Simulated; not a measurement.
## Geometry relaxation, with input and output: Ti

System: Ti (8 atoms in the cell).
Method: DFT PBEsol, scalar-relativistic, plane waves, PAW, no spin polarisation.

The structure derives from an entry of the Crystallography Open Database. It belongs to a series of runs on one base structure; here: 0 of 8 Ti sites taken by Si, cell and atoms relaxed. Figures and captions count atoms from 1; the log counts them from 0 in places.

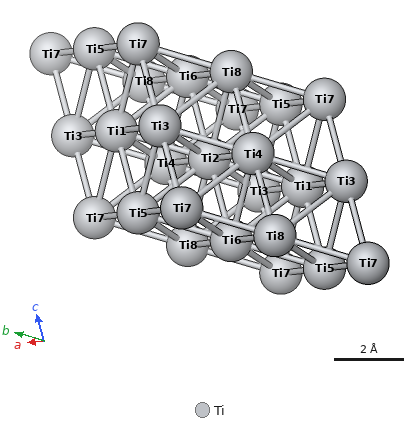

**Figure 1.** The starting structure (ball-and-stick view of the cell of the calculation, seen at an oblique angle; atoms are numbered from 1 in the order of the input). An atom can appear more than once, as a periodic image.

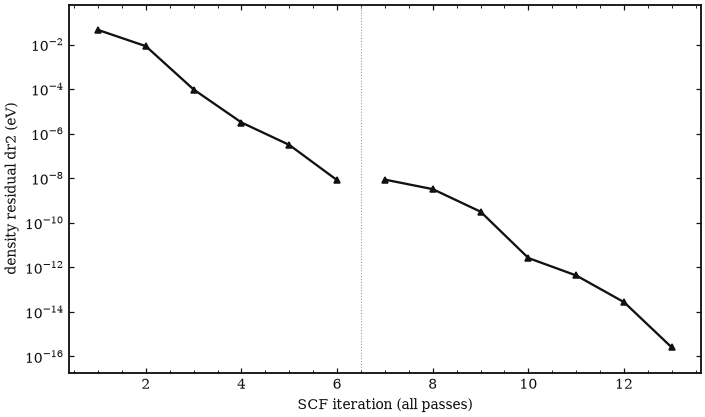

**Figure 2.** Convergence of the self-consistent field: density residual dr2 against the SCF iteration. The dotted lines part the SCF passes of the relaxation: geometry steps, rejected trials and re-solves on a re-selected basis. The passes take 6 and 7 iterations.

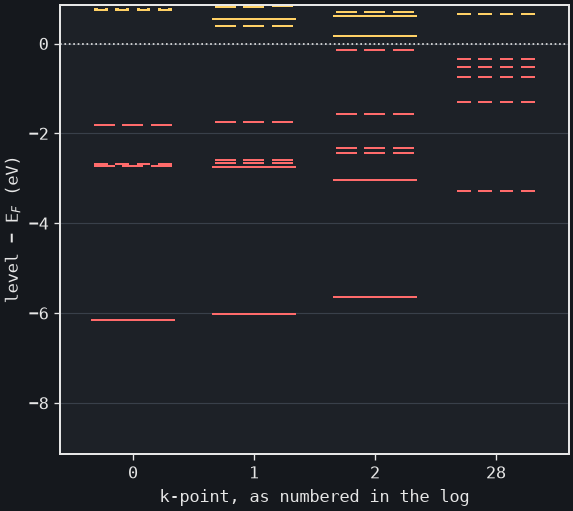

**Figure 3.** Kohn–Sham levels near the Fermi level (dotted) at the few k-points that the log prints; levels within 0.02 eV of each other stand side by side. The system is metallic on the full mesh.

The input that produced these results follows, with the program's output.

**Input file**
```yaml
crystal:
  lattice:
    - [0.0, 4.0558423026, -4.0558423026]
    - [4.0558423026, 4.0558423026, 0.0]
    - [4.0558423026, 0.0, -4.0558423026]
  atoms:
    - { symbol: Ti, position: [0.5, 0.0, 0.5] }
    - { symbol: Ti, position: [0.5, 0.5, 0.5] }
    - { symbol: Ti, position: [0.0, 0.0, 0.5] }
    - { symbol: Ti, position: [0.0, 0.5, 0.5] }
    - { symbol: Ti, position: [0.5, 0.0, 0.0] }
    - { symbol: Ti, position: [0.5, 0.5, 0.0] }
    - { symbol: Ti, position: [0.0, 0.0, 0.0] }
    - { symbol: Ti, position: [0.0, 0.5, 0.0] }
basis:
  ecutwfc: 420
kpoints:
  mp_grid: { grid: [8, 8, 8] }
hamiltonian:
  xc: pbesol
scf:
  occupations: { method: gaussian, width: 0.1 }
output:
  forces: true
  stress: true
  eigenvalues: true
relax:
  adjacent_minimum: "off"
  f_tol: 0.015
  max_steps: 60
  cell: { stress_tol: 0.15 }
```

Launched with:
```bash
dft run input.yaml --threads 1 --pin off --max-ram 2560MiB --backend cpu --events-out ev --progress --plain --runs-dir out
```

**Output**
```
Engine: dft, x86_64-unknown-linux-gnu
Pseudopotentials: kind: paw
Pseudopotential: Ti, paw, valence charge 12, recommended cutoff 420 eV (normal), Ti.paw
Functional definition: PBEsol
  exchange = pbesol_x
  correlation = pbesol_c
Crystal: 8 atoms, lattice volume = 133.436 Å³
Basis set: ecut = 420 eV, 2637 PW (Γ), exchange–correlation on 80×80×80 points (8 copies of the dense FFT grid, shifted against one another)
Bands: 58, of which v1, the nominal top of the filled ones, is band 48 counted from 1 (47 counted from 0)
Symmetry: 384 space group operations
Space group: Fm-3m (ITA 225), of the structure as read, at distance tolerance 5.1e-5 Å
k-points: 29 of 512
Non-local potential: Ti, projectors of the file, l = 0: 3, l = 1: 2, l = 2: 3, l = 3: 1
PAW form: soft (Blöchl's): semilocal exchange-correlation on the pseudo side does not see the compensation charge
PAW frozen core: Ti, regenerated for the run's functional, and the local potential with it (the file was generated under x = pbe(κ = 0.804, μ = 0.2195149727645171), c = pbe(β = 0.06672455060314922))
PAW one-centre angular grid: Ti, 590 points (default); XC on 64 Gauss nodes
Initial density: superposition of atomic densities (neutral atoms: chi_scale 0, normalization atom), corrected by the library's trained network
Initial wavefunctions: pseudopotential atomic-orbital guess
Functional: x = pbesol(κ = 0.804, μ = 0.12345679012345678), c = pbesol(β = 0.046)
SCF iter   1: F=—  HF=-19790.768152 eV  |F-HF|=—  |Δ(HF+E_count)|=         —  Δρ=6.80e-3  dr2=4.51e-2  ethr=1.77e-3  ⟨swp⟩=5.6  Hψ=6435  notcnv=0
preconditioner: auto → Kerker (q_TF=auto, 2.583 Å⁻¹)  [metal: Δε(μ)=0.015 eV  Ē_g=2.417 eV  σ=0.100 eV  W_gap=0.08  n_scr=50 (ndim 8)  ℏωp=18.2 eV  f_vac=0.000  D(μ)=14.55/eV (n_scr^D=180)]
SCF iter   2: F=—  HF=-19790.753142 eV  |F-HF|=—  |Δ(HF+E_count)|=   1.50e-2  Δρ=2.96e-3  dr2=8.41e-3  ethr=4.69e-5  ⟨swp⟩=2.0  Hψ=2577  notcnv=0  defer=63
SCF iter   3: F=—  HF=-19790.751158 eV  |F-HF|=—  |Δ(HF+E_count)|=   1.98e-3  Δρ=4.56e-4  dr2=9.55e-5  ethr=8.76e-6  ⟨swp⟩=3.0  Hψ=3088  notcnv=0  defer=63
SCF iter   4: F=—  HF=-19790.751144 eV  |F-HF|=—  |Δ(HF+E_count)|=   1.36e-5  Δρ=7.05e-5  dr2=3.16e-6  ethr=9.95e-8  ⟨swp⟩=2.6  Hψ=2643  notcnv=0  defer=63
SCF iter   5: F=—  HF=-19790.751146 eV  |F-HF|=—  |Δ(HF+E_count)|=   1.39e-6  Δρ=1.79e-5  dr2=3.11e-7  ethr=3.29e-9  ⟨swp⟩=2.9  Hψ=3123  notcnv=0  defer=63
SCF iter   6: F=-19790.751146 eV  HF=-19790.751146 eV  |F-HF|=2.21e-9  |Δ(HF+E_count)|=   4.90e-8  Δρ=2.69e-6  dr2=8.15e-9  ethr=1.04e-10  ⟨swp⟩=8.1  Hψ=6102  notcnv=0
SCF 1 converged in 6 iterations: F = -19790.751146 eV  dr2 = 8.15e-9
  greatest PAW one-centre occupation: 0.999 electrons in one spin orbital (limit 2), on the Ti atom at site 7 (counted from 0), in its partial waves of l = 0
relax step   1: F+E_penalty+E_count = -19790.75114580 eV  Δ(F+E_penalty+E_count) = +0.000e0 eV  max|allowed force component| = 2.662e-29 eV/Å  Δτ_max = 0.0000 Å  P = +0.056 GPa  Ω = 133.436 Å³  (6 SCF iters, dr2 threshold 1.00e-7 eV, accepted)
Initial density: handed on by an earlier stage of this run
Initial wavefunctions: pseudopotential atomic-orbital guess (no wavefunctions were taken with the density)
iter 1 solved again at ethr=1.66e-7 eV; its pass at ethr=3.10e-3 eV (dr2=1.59e-4 eV) is discarded
SCF iter   1: F=—  HF=-19790.751144 eV  |F-HF|=—  |Δ(HF+E_count)|=         —  Δρ=2.81e-6  dr2=8.63e-9  ethr=1.66e-7  ⟨swp⟩=3.6  Hψ=10472  notcnv=0
eigensolver tolerance schedule: the retry pair's looser diagonalisation over-reported the residual by 18431.40 of it (diagonalisation noise at 66.23 of the residual, at the tolerance the schedule requests for it); recorded, not acted on — ethr = c·dr2/N_el stays at c = 1.0e-1
preconditioner: auto → Kerker (q_TF=auto, 2.583 Å⁻¹)  [metal: Δε(μ)=0.011 eV  Ē_g=2.391 eV  σ=0.100 eV  W_gap=0.06  n_scr=50 (ndim 8)  ℏωp=18.2 eV  f_vac=0.000  D(μ)=14.75/eV (n_scr^D=180)]
SCF iter   2: F=—  HF=-19790.751146 eV  |F-HF|=—  |Δ(HF+E_count)|=   1.51e-6  Δρ=1.62e-6  dr2=3.23e-9  ethr=8.99e-12  ⟨swp⟩=2.9  Hψ=3288  notcnv=0
iter 3 did not close the SCF: its close was put off for the readings that it lacked (scf_convergence_deferred on its scf_iter line)
SCF iter   3: F=-19790.751146 eV  HF=-19790.751146 eV  |F-HF|=1.42e-10  |Δ(HF+E_count)|=  4.51e-10  Δρ=5.05e-7  dr2=3.14e-10  ethr=3.36e-12  ⟨swp⟩=1.0  Hψ=1682  notcnv=0
iter 4 did not close the SCF: its close was put off for the readings that it lacked (scf_convergence_deferred on its scf_iter line)
SCF iter   4: F=-19790.751146 eV  HF=-19790.751146 eV  |F-HF|=3.64e-12  |Δ(HF+E_count)|=  9.82e-11  Δρ=5.99e-8  dr2=2.62e-12  ethr=1.00e-12  ⟨swp⟩=1.0  Hψ=1682  notcnv=0
iter 5 did not close the SCF: its close was put off for the readings that it lacked (scf_convergence_deferred on its scf_iter line)
SCF iter   5: F=-19790.751146 eV  HF=-19790.751146 eV  |F-HF|=1.09e-11  |Δ(HF+E_count)|=  3.64e-12  Δρ=2.12e-8  dr2=4.32e-13  ethr=1.00e-12  ⟨swp⟩=1.0  Hψ=1682  notcnv=0
iter 6 did not close the SCF: its close was put off for the readings that it lacked (scf_convergence_deferred on its scf_iter line)
SCF iter   6: F=-19790.751146 eV  HF=-19790.751146 eV  |F-HF|=7.28e-12  |Δ(HF+E_count)|=    0.00e0  Δρ=5.40e-9  dr2=2.74e-14  ethr=1.00e-12  ⟨swp⟩=1.0  Hψ=1682  notcnv=0
SCF iter   7: F=-19790.751146 eV  HF=-19790.751146 eV  |F-HF|=7.28e-12  |Δ(HF+E_count)|=  3.64e-12  Δρ=4.42e-10  dr2=2.53e-16  ethr=1.00e-12  ⟨swp⟩=1.4  Hψ=3580  notcnv=0
SCF 2 converged in 7 iterations: F = -19790.751146 eV  dr2 = 2.53e-16
relax step   2: F+E_penalty+E_count = -19790.75114580 eV  Δ(F+E_penalty+E_count) = -9.350e-10 eV  max|allowed force component| = 2.836e-29 eV/Å  Δτ_max = 0.0000 Å  P = +0.056 GPa  Ω = 133.436 Å³  stress off target by 5.61e-2 GPa  SCF on the basis re-selected at this cell (its energy is not comparable with the rows above)  (7 SCF iters)
basis re-selected at this cell: Δ(F+E_penalty+E_count) = -9.350e-10 eV, ΔP = +0.000 GPa vs the last step (what re-selecting the basis moved, of the pressure what is left beyond the Pulay correction that the steps carried, after the strain that the cell walked since its last selection, with what the two solves' SCF thresholds leave and, on support functions, any second-order correction that the steps lacked; it is no measure of the basis error at this ecutwfc). This SCF's stress stands 5.61e-2 GPa from its target on what of the cell is left free (relax.cell.stress_tol is 1.50e-1 GPa) and its largest allowed force component is 2.84e-29 eV/Å (relax.f_tol is 1.50e-2 eV/Å): within both
SCF converged after 7 iterations
Free energy (F): -19790.751146 eV
Harris-Foulkes:  -19790.751146 eV  (|F-HF|=7.28e-12)
Internal energy: -19790.677389 eV  (E = F + TS)
E sigma→0 (E₀):  -19790.714267 eV
Entropy (-TS):   -0.073757 eV (-9.220 meV/atom)
Fermi energy:    13.778853 eV
--- Per-component energies (eV) ---
  E_band       = -1193.493753
  E_kinetic    = 2186.213279
  E_local      = -6327.690137  (includes V_loc(G=0)·N_el)
  E_nonlocal   = 76.094432
  E_hartree    = 2606.249200
  E_xc         = -775.504605
  E_vxc        = -974.587631  (∫ρ·V_xc dr)
  E_paw        = -8181.114504  (= ΣΔE_a)
  E_vpaw       = -1366.022974  (= ΣTr[D̂ρ^β])
  E_aug_tail   = 0.000876  (compensation charges beyond the density's cutoff)
  E_ewald      = -9376.041005
  E_core_change = 1.115074  (= ΣΔE_core)
  E_smearing   = -0.073757  (= −TS)
  E_closure    = 0.000000  (closes the sum)
  Σ components = -19790.751146   (vs F -19790.751146, Δ=0.00e0)
--- Forces (eV/Å), atoms counted from 1 ---
  atom   1  Ti     0.00000000    -0.00000000    -0.00000000
  atom   2  Ti     0.00000000    -0.00000000    -0.00000000
  atom   3  Ti     0.00000000     0.00000000     0.00000000
  atom   4  Ti     0.00000000    -0.00000000    -0.00000000
  atom   5  Ti     0.00000000    -0.00000000     0.00000000
  atom   6  Ti     0.00000000    -0.00000000    -0.00000000
  atom   7  Ti     0.00000000     0.00000000     0.00000000
  atom   8  Ti     0.00000000    -0.00000000    -0.00000000
  max |Σ_I F_I| component: 4.44e-28 eV/Å
--- Stress (GPa, compression-positive) ---
        0.056062      -0.000000       0.000000
        0.000000       0.056062       0.000000
        0.000000      -0.000000       0.056062
  P = ⅓ Tr σ = 0.0561 GPa (0.561 kbar)
--- Band table (eV; the first three rows and the last of 29) ---
  k-point 0: bands = ["-42.5808", "-42.4325", "-42.4325", "-42.4325", "-42.4325", "-42.3845", "-42.3845", "-42.3845", "-19.2785", "-19.2785", "-19.2785", "-19.2785", "-19.2247", "-19.2247", "-19.2247", "-18.7727", "-18.7727", "-18.7727", "-18.7727", "-18.7727", "-18.7727", "-18.5999", "-18.5999", "-18.5999", "-18.5999", "-18.5999", "-18.5999", "-18.5999", "-18.5999", "-18.5011", "-18.5011", "-18.5011", "7.6197", "11.0546", "11.0546", "11.0546", "11.1021", "11.1021", "11.1021", "11.1021", "11.9563", "11.9563", "11.9563", "14.5222", "14.5222", "14.5222", "14.5222", "14.5563", "14.5563", "14.5563", "14.5563", "14.5563", "14.5563", "14.5563", "14.5563", "14.6900", "14.6900", "14.6900"]
  k-point 1: bands = ["-42.5752", "-42.4382", "-42.4306", "-42.4306", "-42.4306", "-42.3863", "-42.3863", "-42.3863", "-19.2655", "-19.2655", "-19.2655", "-19.2501", "-19.2104", "-19.2104", "-19.2104", "-18.7835", "-18.7835", "-18.7835", "-18.7662", "-18.7662", "-18.7662", "-18.6185", "-18.6185", "-18.6185", "-18.6066", "-18.6066", "-18.6066", "-18.5962", "-18.5962", "-18.5319", "-18.5049", "-18.5049", "7.7511", "11.0272", "11.1272", "11.1272", "11.1272", "11.1963", "11.1963", "11.1963", "12.0221", "12.0221", "12.0221", "14.1653", "14.1653", "14.1653", "14.3229", "14.5937", "14.5937", "14.6066", "14.6342", "14.6342", "14.6342", "14.6441", "14.6441", "14.6441", "14.7387", "14.7387"]
  k-point 2: bands = ["-42.5593", "-42.4544", "-42.4255", "-42.4255", "-42.4255", "-42.3916", "-42.3916", "-42.3916", "-19.2296", "-19.2296", "-19.2296", "-19.1742", "-19.1742", "-19.1742", "-19.1686", "-18.8093", "-18.8093", "-18.8093", "-18.7477", "-18.7477", "-18.7477", "-18.6698", "-18.6698", "-18.6698", "-18.6255", "-18.6255", "-18.6255", "-18.6191", "-18.5856", "-18.5856", "-18.5157", "-18.5157", "8.1331", "10.7457", "11.3339", "11.3339", "11.3339", "11.4530", "11.4530", "11.4530", "12.2057", "12.2057", "12.2057", "13.6402", "13.6402", "13.6402", "13.9553", "14.3856", "14.4735", "14.4735", "14.4735", "14.6975", "14.6975", "14.8593", "14.8593", "14.9021", "14.9021", "14.9021"]
  k-point 28: bands = ["-42.4683", "-42.4683", "-42.4683", "-42.4683", "-42.3983", "-42.3983", "-42.3983", "-42.3983", "-19.0544", "-19.0544", "-19.0544", "-19.0544", "-18.9634", "-18.9634", "-18.9634", "-18.9634", "-18.9496", "-18.9496", "-18.9496", "-18.9496", "-18.6962", "-18.6962", "-18.6962", "-18.6962", "-18.6921", "-18.6921", "-18.6921", "-18.6921", "-18.5974", "-18.5974", "-18.5974", "-18.5974", "10.4864", "10.4864", "10.4864", "10.4864", "12.4672", "12.4672", "12.4672", "12.4672", "13.0315", "13.0315", "13.0315", "13.0315", "13.2644", "13.2644", "13.2644", "13.2644", "13.4318", "13.4318", "13.4318", "13.4318", "14.4463", "14.4463", "14.4463", "14.4463", "15.8960", "15.8960"]
--- Relaxed structure (1 steps of the walk, 1 accepted, 1 SCFs on fresh bases) ---
  F+E_penalty+E_count = -19790.75114580 eV   max|allowed force component| = 2.836e-29 eV/Å   (the final SCF, on the basis selected at the relaxed cell)
  cell:  # Å, volume = 133.4361 Å³
    - [0.0, 4.0558423026, -4.0558423026]
    - [4.0558423026, 4.0558423026, 0.0]
    - [4.0558423026, 0.0, -4.0558423026]
  atoms:
    - { symbol: Ti, position: [0.5, 0.0, 0.5] }
    - { symbol: Ti, position: [0.5, 0.5, 0.5] }
    - { symbol: Ti, position: [0.0, 0.0, 0.5] }
    - { symbol: Ti, position: [0.0, 0.5, 0.5] }
    - { symbol: Ti, position: [0.5, 0.0, 0.0] }
    - { symbol: Ti, position: [0.5, 0.5, 0.0] }
    - { symbol: Ti, position: [0.0, 0.0, 0.0] }
    - { symbol: Ti, position: [0.0, 0.5, 0.0] }
```

**Trajectory as extended XYZ (Å, eV, eV/Å), 2 frames, from step=1 to step=2**
```
8
Lattice="0.0000 4.0558 -4.0558 4.0558 4.0558 0.0000 4.0558 0.0000 -4.0558" Properties=species:S:1:pos:R:3:forces:R:3 step=1 energy=-19790.75115 pressure_GPa=0.06
Ti    2.0279    2.0279   -4.0558    0.0000   0.0000   0.0000
Ti    4.0558    4.0558   -4.0558    0.0000   0.0000   0.0000
Ti    2.0279    0.0000   -2.0279    0.0000   0.0000   0.0000
Ti    4.0558    2.0279   -2.0279    0.0000   0.0000   0.0000
Ti    0.0000    2.0279   -2.0279    0.0000   0.0000   0.0000
Ti    2.0279    4.0558   -2.0279    0.0000   0.0000   0.0000
Ti    0.0000    0.0000    0.0000    0.0000   0.0000   0.0000
Ti    2.0279    2.0279    0.0000    0.0000   0.0000   0.0000
8
Lattice="0.0000 4.0558 -4.0558 4.0558 4.0558 0.0000 4.0558 0.0000 -4.0558" Properties=species:S:1:pos:R:3:forces:R:3 step=2 energy=-19790.75115 pressure_GPa=0.06
Ti    2.0279    2.0279   -4.0558    0.0000   0.0000   0.0000
Ti    4.0558    4.0558   -4.0558    0.0000   0.0000   0.0000
Ti    2.0279    0.0000   -2.0279    0.0000   0.0000   0.0000
Ti    4.0558    2.0279   -2.0279    0.0000   0.0000   0.0000
Ti    0.0000    2.0279   -2.0279    0.0000   0.0000   0.0000
Ti    2.0279    4.0558   -2.0279    0.0000   0.0000   0.0000
Ti    0.0000    0.0000    0.0000    0.0000   0.0000   0.0000
Ti    2.0279    2.0279    0.0000    0.0000   0.0000   0.0000
```

**Summary**

- outcome: converged
- space group (tolerance 0.01 Å): Fm-3m (225)
- electrons treated: 96
- free energy: −19790.7511 eV
- Fermi energy: 13.779 eV
- gap on the k-point mesh: none (metallic)
- pressure: 0.06 GPa
- final volume: 133.44 Å³
- largest force (length of the vector) at the end: under 0.001 eV/Å
- final cell: a = 5.736 Å, b = 5.736 Å, c = 5.736 Å, α = 60.00°, β = 60.00°, γ = 60.00°
- hardware: 1 thread of AMD EPYC (Zen 5), 32 GiB of memory available, shared host
- wall time: 8.5 s
- peak memory: 0.56 GiB
